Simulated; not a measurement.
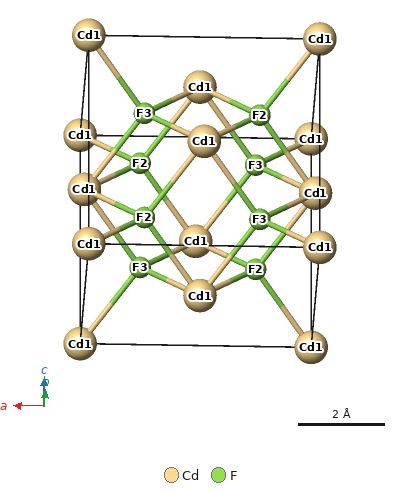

*The structure as given in the input (ball-and-stick view of the cell 4 times as large as that of the calculation, set on its symmetry axes, seen at an oblique angle; atoms are numbered from 1 in the order of the input). An atom can appear more than once, as a periodic image.*

Near neighbours in the periodic cell (some may lie outside the picture): Cd has 8 F at 2.33 Å; F has 4 Cd at 2.33 Å.

**CdF2: single-point calculation**

CdF2 (Fm-3m, 3 atoms in the cell), computed with DFT PBEsol, scalar-relativistic, plane waves, PAW, no spin polarisation.

The structure derives from an entry of the Crystallography Open Database. It belongs to a series of runs on one base structure; here: volume 13.004 Å³/atom. Figures and captions count atoms from 1; the log counts them from 0 in places.

Input file:
```yaml
crystal:
  lattice:
    - [0.0, 2.6919147743, 2.6919147743]
    - [2.6919147743, 0.0, 2.6919147743]
    - [2.6919147743, 2.6919147743, 0.0]
  atoms:
    - { symbol: Cd, position: [0.0, 0.0, 0.0] }
    - { symbol: F, position: [0.25, 0.25, 0.25] }
    - { symbol: F, position: [0.75, 0.75, 0.75] }
basis:
  ecutwfc: 420
  ecutrho_ratio: 4
kpoints:
  mp_grid: { grid: [12, 12, 12] }
hamiltonian:
  xc: pbesol
scf:
  occupations: { method: gaussian, width: 0.05 }
output:
  forces: true
  stress: true
  eigenvalues: true
```

Run as:
```bash
dft run input.yaml --threads 4 --pin off --max-ram 7168MiB --backend cpu --events-out ev --progress --plain --runs-dir out
```

What the program printed:
```
Engine: dft, aarch64-unknown-linux-gnu
Pseudopotentials: kind: paw
Pseudopotential: Cd, paw, valence charge 20, recommended cutoff 420 eV (normal), Cd.paw
Pseudopotential: F, paw, valence charge 7, recommended cutoff 420 eV (normal), F.paw
Functional definition: PBEsol
  exchange = pbesol_x
  correlation = pbesol_c
Crystal: 3 atoms, lattice volume = 39.013 Å³
Basis set: ecut = 420 eV, 749 PW (Γ), exchange–correlation on 54×54×54 points (8 copies of the dense FFT grid, shifted against one another)
Bands: 21, of which v1, the nominal top of the filled ones, is band 17 counted from 1 (16 counted from 0)
Symmetry: 48 space group operations
Space group: Fm-3m (ITA 225), of the structure as read, at distance tolerance 3.4e-5 Å
k-points: 72 of 1728
Non-local potential: Cd, projectors of the file, l = 0: 3, l = 1: 2, l = 2: 2, l = 3: 1
Non-local potential: F, projectors of the file, l = 0: 2, l = 1: 2, l = 2: 1
PAW form: soft (Blöchl's): semilocal exchange-correlation on the pseudo side does not see the compensation charge
PAW frozen core: Cd, regenerated for the run's functional, and the local potential with it (the file was generated under x = pbe(κ = 0.804, μ = 0.2195149727645171), c = pbe(β = 0.06672455060314922))
PAW frozen core: F, regenerated for the run's functional, and the local potential with it (the file was generated under x = pbe(κ = 0.804, μ = 0.2195149727645171), c = pbe(β = 0.06672455060314922))
PAW one-centre angular grid: Cd, 590 points (default); XC on 64 Gauss nodes
PAW one-centre angular grid: F, 110 points (default); XC on 64 Gauss nodes
Initial density: superposition of atomic densities (neutral atoms: chi_scale 0, normalization atom), corrected by the library's trained network
Initial wavefunctions: pseudopotential atomic-orbital guess
Functional: x = pbesol(κ = 0.804, μ = 0.12345679012345678), c = pbesol(β = 0.046)
SCF iter   1: F=—  HF=-9785.883573 eV  |F-HF|=—  |Δ(HF+E_count)|=         —  Δρ=1.67e-2  dr2=7.01e-2  ethr=1.77e-3  ⟨swp⟩=5.6  Hψ=6088  notcnv=0
preconditioner: auto → none  [insulator: Δε(μ)=2.755 eV  Ē_g=16.316 eV  σ=0.050 eV  W_gap=1.00  n_scr=14 (ndim 8)  ℏωp=30.3 eV  f_vac=0.125  D(μ)=0.00/eV (n_scr^D=0)  ε∞_Penn≈4.5]
SCF iter   2: F=—  HF=-9785.868042 eV  |F-HF|=—  |Δ(HF+E_count)|=   1.55e-2  Δρ=8.20e-3  dr2=1.49e-2  ethr=2.06e-4  ⟨swp⟩=2.0  Hψ=3312  notcnv=0
SCF iter   3: F=—  HF=-9785.863558 eV  |F-HF|=—  |Δ(HF+E_count)|=   4.48e-3  Δρ=8.49e-4  dr2=1.51e-4  ethr=4.40e-5  ⟨swp⟩=2.0  Hψ=2686  notcnv=0
SCF iter   4: F=—  HF=-9785.863576 eV  |F-HF|=—  |Δ(HF+E_count)|=   1.75e-5  Δρ=3.92e-4  dr2=2.14e-5  ethr=4.44e-7  ⟨swp⟩=2.1  Hψ=2157  notcnv=0
SCF iter   5: F=—  HF=-9785.863626 eV  |F-HF|=—  |Δ(HF+E_count)|=   5.08e-5  Δρ=1.32e-5  dr2=2.41e-8  ethr=6.29e-8  ⟨swp⟩=2.7  Hψ=2695  notcnv=0
SCF iter   6: F=-9785.863627 eV  HF=-9785.863627 eV  |F-HF|=4.42e-9  |Δ(HF+E_count)|=   8.06e-8  Δρ=2.96e-6  dr2=9.77e-10  ethr=7.09e-11  ⟨swp⟩=2.0  Hψ=5063  notcnv=0
SCF 1 converged in 6 iterations: F = -9785.863627 eV  dr2 = 9.77e-10
  greatest PAW one-centre occupation: 1.000 electrons in one spin orbital (limit 2), on the Cd atom at site 0 (counted from 0), in its partial waves of l = 1
```

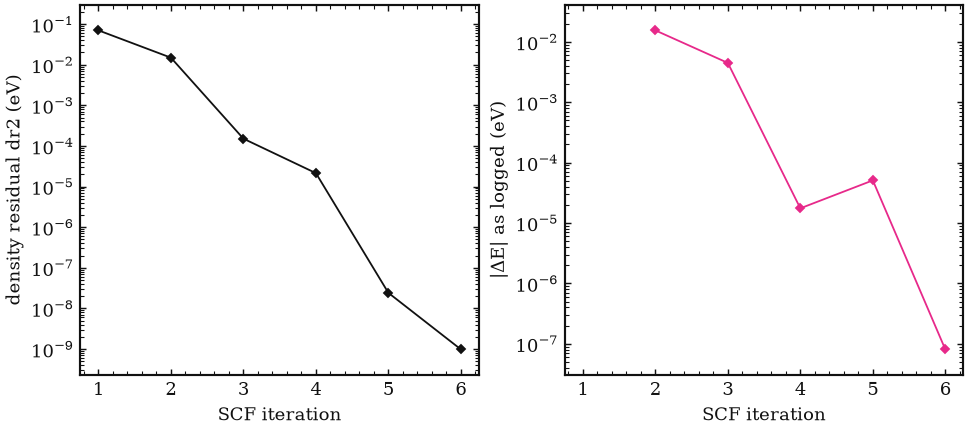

*Convergence of the self-consistent field: density residual dr2 and size of the energy change against the SCF iteration.*

The residual falls at every step.

```
SCF converged after 6 iterations
Free energy (F): -9785.863627 eV
Harris-Foulkes:  -9785.863627 eV  (|F-HF|=4.42e-9)
Internal energy: -9785.863627 eV  (E = F + TS)
E sigma→0 (E₀):  -9785.863627 eV
Fermi energy:    7.819585 eV
--- Per-component energies (eV) ---
  E_band       = -482.854612
  E_kinetic    = 916.828306
  E_local      = -4228.133105  (includes V_loc(G=0)·N_el)
  E_nonlocal   = 187.997272
  E_hartree    = 1869.459535
  E_xc         = -331.107829
  E_vxc        = -421.761191  (∫ρ·V_xc dr)
  E_paw        = -4404.543232  (= ΣΔE_a)
  E_vpaw       = -676.708664  (= ΣTr[D̂ρ^β])
  E_aug_tail   = 0.004033  (compensation charges beyond the density's cutoff)
  E_ewald      = -3796.795451
  E_core_change = 0.426845  (= ΣΔE_core)
  E_smearing   = -0.000000  (= −TS)
  E_closure    = 0.000000  (closes the sum)
  Σ components = -9785.863627   (vs F -9785.863627, Δ=0.00e0)
--- Forces (eV/Å), atoms counted from 1 ---
  atom   1  Cd    -0.00000000     0.00000000    -0.00000000
  atom   2  F     -0.00000000    -0.00000000    -0.00000000
  atom   3  F     -0.00000000    -0.00000000    -0.00000000
  max |Σ_I F_I| component: 6.94e-18 eV/Å
--- Stress (GPa, compression-positive) ---
        0.004759      -0.000000      -0.000000
       -0.000000       0.004759       0.000000
        0.000000       0.000000       0.004759
  P = ⅓ Tr σ = 0.0048 GPa (0.048 kbar)
--- Band table (eV; the first three rows and the last of 72) ---
  k-point 0: bands = ["-91.9043", "-53.0401", "-53.0401", "-53.0401", "-14.3776", "-13.2412", "0.7169", "0.7169", "0.7169", "1.9769", "1.9769", "5.3415", "5.3415", "5.3415", "5.8613", "5.8613", "5.8613", "9.2907", "18.8607", "18.8607", "18.8607"]
  k-point 1: bands = ["-91.9043", "-53.0403", "-53.0401", "-53.0401", "-14.3545", "-13.2617", "0.7446", "0.7446", "0.7932", "1.9675", "1.9675", "5.0935", "5.2958", "5.2958", "5.8269", "5.8641", "5.8641", "9.5682", "18.5014", "18.9666", "18.9666"]
  k-point 2: bands = ["-91.9043", "-53.0407", "-53.0402", "-53.0402", "-14.2881", "-13.3203", "0.8194", "0.8194", "1.0116", "1.9481", "1.9481", "4.6025", "5.1598", "5.1598", "5.6068", "5.8767", "5.8767", "10.2758", "17.7555", "19.2650", "19.2650"]
  k-point 71: bands = ["-91.9042", "-53.0419", "-53.0419", "-53.0411", "-13.7599", "-13.7599", "1.3049", "1.6667", "1.7141", "1.8619", "1.8619", "2.8237", "3.7340", "4.7899", "4.7899", "5.7239", "6.3470", "14.3369", "17.6431", "17.8915", "17.8915"]
```

Results in brief:

| quantity | value |
| --- | --- |
| outcome | converged |
| space group (tolerance 0.01 Å) | Fm-3m (225) |
| electrons treated | 34 |
| free energy | −9785.8636 eV |
| Fermi energy | 7.820 eV |
| gap on the k-point mesh | 2.94 eV |
| pressure | 0.00 GPa |
| largest force (length of the vector) | under 0.001 eV/Å |
| hardware | 4 threads of Arm Neoverse V2, 24 GiB of memory available, shared host |
| wall time | 0.75 s (CPU time 2.4 s) |
| peak memory | 0.34 GiB |
